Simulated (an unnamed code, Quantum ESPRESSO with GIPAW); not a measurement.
**Solid-state NMR of AlPO4 (Berlinite) by GIPAW**

The task is to compute NMR shifts of AlPO4 (Berlinite) site by site and to simulate its spectra.

What was measured: 31P isotropic shift -24 ppm, in “Formation of Geopolymers Using Sodium Silicate Solution and Aluminum Orthophosphate” (2020; PMC7560488). Shifts are on the scales named with the reference lines below. The 27Al shift is 45 ppm against aqueous Al3+, in “On the use of atomistic simulations to aid bulk metallic glasses structural elucidation with solid-state NMR” (2017; PMC5571217), quoting earlier work.

Main program and level: Quantum ESPRESSO with GIPAW 8.0dev (patched build); DFT, PBEsol, plane-wave PAW (pslibrary 1.0.0 recipes), scalar-relativistic, GIPAW; a patched development version of the program.

Report form: the programs' logs are mostly left out.

**1. Set-up**

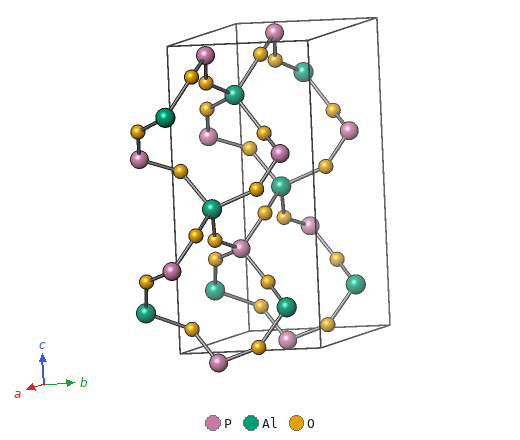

The cell as given, slightly off an axis (phosphorus pink, aluminium teal, oxygen orange). 2×1×1 cells are drawn. Some periodic images of atoms are drawn too.

The cell is an entry of the Crystallography Open Database.

This structure had its atoms relaxed beforehand (DFT, PBEsol, plane-wave PAW (pslibrary 1.0.0 recipes), Quantum ESPRESSO with GIPAW), starting from the database entry, since shieldings follow bond lengths closely.

**2. The SCF step**

GIPAW is a response on top of the ground state, so the wavefunctions come first. Their errors pass straight into the induced current, hence the tight threshold. No empty states are asked for: the response is solved without them. The mesh has a spacing of 0.37 Å⁻¹ at most. The PAW files were made with ld1.x from the pslibrary 1.0.0 recipes, with GIPAW reconstruction switched on.

The input, scf.in:

```
&control
  calculation = 'scf'
  prefix = 'x'
  outdir = './tmp/'
  pseudo_dir = './'
/
&system
  ibrav = 0
  nat = 18
  ntyp = 3
  ecutwfc = 55
  ecutrho = 330
  nbnd = 48
/
&electrons
  conv_thr = 1.0d-10
  mixing_beta = 0.7
  electron_maxstep = 100
/
ATOMIC_SPECIES
  P 30.974 P.pbesol-n-kjpaw_psl.1.0.0-gipaw.UPF
  Al 26.982 Al.pbesol-n-kjpaw_psl.1.0.0-gipaw.UPF
  O 15.999 O.pbesol-n-kjpaw_psl.1.0.0-gipaw.UPF
CELL_PARAMETERS angstrom
  4.94380000 0.00000000 0.00000000
  -2.47190000 4.28145639 0.00000000
  0.00000000 0.00000000 10.94980000
ATOMIC_POSITIONS crystal
  P 0.53650108 0.53650108 -0.00000000
  P -0.00000000 0.46349892 0.33333333
  P 0.46349892 0.00000000 0.66666667
  Al 0.53705298 0.53705298 0.50000000
  Al -0.00000000 0.46294702 0.83333333
  Al 0.46294702 0.00000000 0.16666667
  O 0.14900645 0.73620593 0.71445022
  O 0.85099355 0.58719948 0.95221644
  O 0.58719948 0.85099355 0.04778356
  O 0.73620593 0.14900645 0.28554978
  O 0.26379407 0.41280052 0.38111689
  O 0.41280052 0.26379407 0.61888311
  O 0.11593533 0.70257358 0.22837102
  O 0.88406467 0.58663826 0.43829564
  O 0.58663826 0.88406467 0.56170436
  O 0.70257358 0.11593533 0.77162898
  O 0.29742642 0.41336174 0.89503769
  O 0.41336174 0.29742642 0.10496231
K_POINTS automatic
  4 4 2 0 0 0
```

Launch:

```console
$ mpirun -np 4 pw.x -nk 4 -in scf.in > scf.out
```

Hardware: 4 MPI ranks of Arm Neoverse V1, shared host.

It converged in 36 cycles to an estimated accuracy of 8e-11 Ry, on 8 irreducible k-points.

**3. Shieldings**

The job finds the current that a weak uniform field induces (applied as a long wave, q_gipaw) and the field that this current makes at each nucleus. On atoms with p or d valence electrons much of the paramagnetic part arises close to the nucleus, where the PAW partial waves rebuild the true states. pawproj makes the reconstruction use the PAW data sets' own projectors.

The input, nmr.in:

```
&inputgipaw
  job = 'nmr'
  prefix = 'x'
  tmp_dir = './tmp/'
  restart_mode = 'from_scratch'
  verbosity = 'low'
  q_gipaw = 0.01
  spline_ps = .true.
  conv_threshold = 1.0d-11
  use_nmr_macroscopic_shape = .false.
  pawproj(1) = .true.
  pawproj(2) = .true.
  pawproj(3) = .true.
/
```

Launch:

```console
$ mpirun -np 4 gipaw.x -in nmr.in > nmr.out
```

Hardware: 4 MPI ranks.

The f-sum rule is met to 0.0057 of 93.0 (0.006 %). Converged shieldings require that this miss be small, but a small miss does not prove them. gipaw.x warns that with these symmetry operations the susceptibility and the shape term are unreliable; the other terms are not touched.

From the symmetric part of each tensor, with principal values σ11 ≤ σ22 ≤ σ33: σ_iso is their mean, the span is σ33 − σ11 and the skew 3(σ_iso − σ22)/span. (gipaw.x prints an anisotropy in another convention.)

| site | atom no. | atoms in cell | σ_iso (ppm) | span (ppm) | skew |
| --- | --- | --- | --- | --- | --- |
| P | 1 | 3 | 297.3 | 8.9 | -0.06 |
| Al | 4 | 3 | 507.3 | 9.6 | 0.63 |
| O(1) | 7 | 6 | 178.7 | 89.7 | 0.89 |
| O(2) | 13 | 6 | 177.0 | 86.2 | 0.87 |

The macroscopic shape term is switched off. For a spherical sample the valence susceptibility of this run would add about 7 ppm to every site, a rough estimate, since the susceptibility converges slowly and lacks part of the PAW terms, above all in hexagonal and trigonal cells. Differences within the crystal don't depend on it, but shieldings of different compounds can't be compared to better than a few ppm without it.

In this run the largest span is that of O(1) (site symmetry 1), with principal values 147.1, 152.1 and 236.8 ppm.

How the isotropic values are made up (ppm). The core part is that of the free atom's core; bare is the current of the smooth valence states; the last two are what the PAW spheres add to the diamagnetic and the paramagnetic current:

| site | core | bare | reconstruction, dia | reconstruction, para |
| --- | --- | --- | --- | --- |
| P | 907.9 | -40.3 | -2.0 | -568.3 |
| Al | 765.9 | -17.8 | 2.4 | -243.2 |
| O(1) | 270.5 | 50.8 | 18.3 | -161.0 |
| O(2) | 270.5 | 50.3 | 18.3 | -162.2 |

**4. Electric field gradients**

27Al and 17O have a quadrupole moment, which couples to the field gradient and broadens the lines. The gradient is a property of the ground-state density and needs no response; it is taken from a second code that counts the whole PAW charge. C_Q = eQV_zz/h, with Q = 0.1466 barn for 27Al, -0.02558 barn for 17O.

This step: DFT, PBEsol, plane-wave PAW, default files (PAW set soft_2), scalar-relativistic, field gradients (unnamed code), on the same atoms.

The input, input.yaml:

```yaml
crystal:
  lattice:
    - [4.9438, 0.0, 0.0]
    - [-2.4719, 4.2814563912, 0.0]
    - [0.0, 0.0, 10.9498]
  atoms:
    - { symbol: P, position: [0.5365010835, 0.5365010835, 0.0] }
    - { symbol: P, position: [0.0, 0.4634989165, 0.33333333] }
    - { symbol: P, position: [0.4634989165, 0.0, 0.66666667] }
    - { symbol: Al, position: [0.5370529756, 0.5370529756, 0.5] }
    - { symbol: Al, position: [0.0, 0.4629470244, 0.83333333] }
    - { symbol: Al, position: [0.4629470244, 0.0, 0.16666667] }
    - { symbol: O, position: [0.1490064488, 0.7362059304, 0.714450223] }
    - { symbol: O, position: [0.8509935512, 0.5871994816, 0.952216437] }
    - { symbol: O, position: [0.5871994816, 0.8509935512, 0.047783563] }
    - { symbol: O, position: [0.7362059304, 0.1490064488, 0.285549777] }
    - { symbol: O, position: [0.2637940696, 0.4128005184, 0.381116893] }
    - { symbol: O, position: [0.4128005184, 0.2637940696, 0.618883107] }
    - { symbol: O, position: [0.1159353279, 0.7025735845, 0.228371024] }
    - { symbol: O, position: [0.8840646721, 0.5866382566, 0.438295636] }
    - { symbol: O, position: [0.5866382566, 0.8840646721, 0.561704364] }
    - { symbol: O, position: [0.7025735845, 0.1159353279, 0.771628976] }
    - { symbol: O, position: [0.2974264155, 0.4133617434, 0.895037694] }
    - { symbol: O, position: [0.4133617434, 0.2974264155, 0.104962306] }
kpoints:
  mp_grid: { grid: [4, 4, 2] }
scf:
  occupations: { method: fixed }
hamiltonian:
  xc: pbesol
  pseudopotentials: { kind: paw, frozen_core: stored }
output:
  forces: false
  stress: false
  efg: { quadrupole_moments_barn: { Al: 0.1466, O: -0.02558 } }
```

Launch:

```console
$ dft run input.yaml --threads 4 --pin off --max-ram 16384MiB --backend cpu --events-out ev --progress --plain --runs-dir out
```

The job ended after 3.7 s (4 threads; peak memory 0.61 GiB).

Among nuclei of half-integer spin the second-order effect is largest for 17O on O(2) (spin 5/2, C_Q -6.60 MHz): at 9.4 T it moves the centre of gravity of the MAS line by -90 ppm from δ_iso, and by a quarter of that at twice the field, by δ_Q = −(3/40)(C_Q/ν0)²(1 + η²/3)[I(I+1) − 3/4]/[I²(2I−1)²] × 10⁶ ppm with ν0 = 54.3 MHz.

**5. NMR parameters by site**

Spectra are read against a reference compound, and shifts rise as shieldings fall. A slope other than one corrects for the functional's tendency to overstate or understate differences of shielding.

Shifts follow from reference lines fitted to measured solids with this functional and these files. 31P: δ = (270.5 − σ) / 1.170, zero at H3PO4 85%, fitted to 8 measured values, from BPO4, CaP2H6O9, CsH2PO4, GaPO4, Li3PO4, Na2PHO4 and NH4H2PO4, with a scatter of 1.1 ppm r.m.s. (this compound left out), on σ without the shape term. Kinds of site that fitted badly were split off after the misses were seen, so the scatter is that of the points kept.

Covalently bonded atoms count as neighbours within 1.18 times the sum of their radii. Otherwise a cation's neighbours lie within 1.2 times its shortest bond (1.3 for large cations, each anion's radius taken off where they differ), and an anion's are the cations that count it.

```csv
site,atom no.,atoms in cell,surroundings,bonds (Å),δ_iso (ppm),C_Q (MHz),η_Q
P,1,3,"PO4, Q4(4Al)",1.538,-22.9,-,-
Al,4,3,AlO4,1.74 to 1.75,-,3.49,0.43
O(1),7,6,"bridging Al-O-P, 140°",1.54 to 1.75,-,-6.59,0.15
O(2),13,6,"bridging Al-O-P, 140°",1.54 to 1.74,-,-6.60,0.21
```

The 2 O sites spread over 1.7 ppm in shielding, from O(2) (least shielded) to O(1).

Simulated spectrum, 31P MAS at 60 kHz, 9.4 T (162.2 MHz), lines broadened by 1.2 ppm; rigid lattice, with dipolar and J couplings left out: a single narrow line at -22.9 ppm.

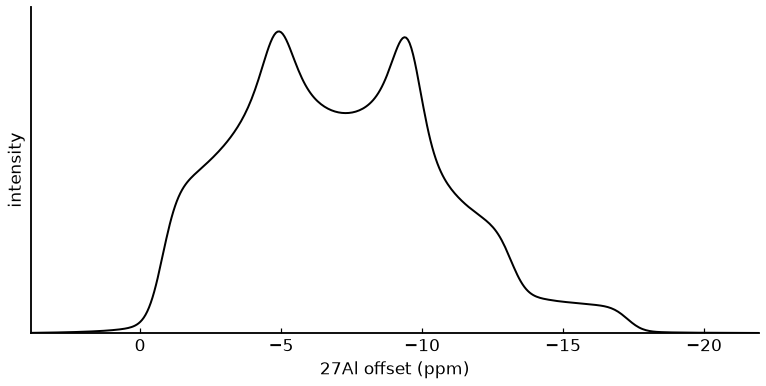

Simulated spectrum: 27Al fast MAS, 9.4 T (104.4 MHz), central transition to second order, lines broadened by 1 ppm; the axis counts ppm from the isotropic position of Al, as −Δσ; rigid lattice, with dipolar and J couplings and satellite transitions left out. Most prominent maxima (ppm: height): -4.9: 1.00, -9.4: 0.98.

**6. Other settings and structures**

Each row names what was changed: another functional shows how far the paramagnetic term hangs on the exchange-correlation form.

Changes of σ_iso (ppm) against the run above (PBEsol, cutoffs 55 and 330 Ry, mesh 4×4×2).

| run | f-sum miss | P | Al | O(1) | O(2) |
| --- | --- | --- | --- | --- | --- |
| LDA | 0.0053 | -16.6 | -11.0 | -8.8 | -8.7 |

**7. Comparison with the measured values**

```csv
quantity,site,measured,calculated,difference
31P isotropic shift (ppm),P,-24,-22.9,+1.1
```

Without a fitted line the measured shift still tests the calculation: for an exact theory σ + δ is one number for all compounds of a nucleus, up to the shape term, which is left out of σ and differs by some ppm between compounds.

```csv
"nucleus, site",σ_iso (ppm),measured δ (ppm),σ + δ (ppm),"σ + δ of other compounds, same level"
"27Al, Al",507.3,45,552.3,Al2O3 544.9
```

**8. Outcome**

```
31P shift                         : -22.9 ppm
27Al shielding without shape term : 507.3 ppm
27Al size of C_Q                  : 3.49 MHz
17O shielding without shape term  : 177.0, 178.7 ppm
17O size of C_Q                   : 6.60, 6.59 MHz
```

In words: 31P has one site (PO4, Q4(4Al)), with isotropic shift -22.9 ppm. For 27Al, σ + δ is 552.3 ppm here and 544.9 ppm in Al2O3: with that reference and slope one the shift would be off by -7.4 ppm. Verdict on the shifts: 31P good, missed by 1.2 ppm at most, 1.1 times the scatter of its line. A finer mesh and a higher cutoff were not carried through on these files. The largest change with the functional is 16.6 ppm in absolute shielding; part of that drops out once each functional has its own reference line. In PBE checks against another PAW code, field gradients made this way came out (cores as stored) 4 to 9 % larger on O (three silicas and corundum) and 6 % smaller on Al (corundum alone). This build of gipaw.x prints that it is not audited and that its numbers are no references by themselves. It also reports spline_ps as false although the input sets it; why was not traced. The field gradients use PAW files made for PBE.

[Logs are printed without paths, hosts, clocks, repeated set-up lines and the standing remarks that a program may print on its own settings, such as how far it seeks lower states.]

[Hosts, paths, dates, database ids (printed as entryN), source tags and the programs' standing remarks are cut or masked in the printed files.]

[Where no reference line passes its bar on scatter, no shift is given, so a measured shift of this compound may stand uncompared.]
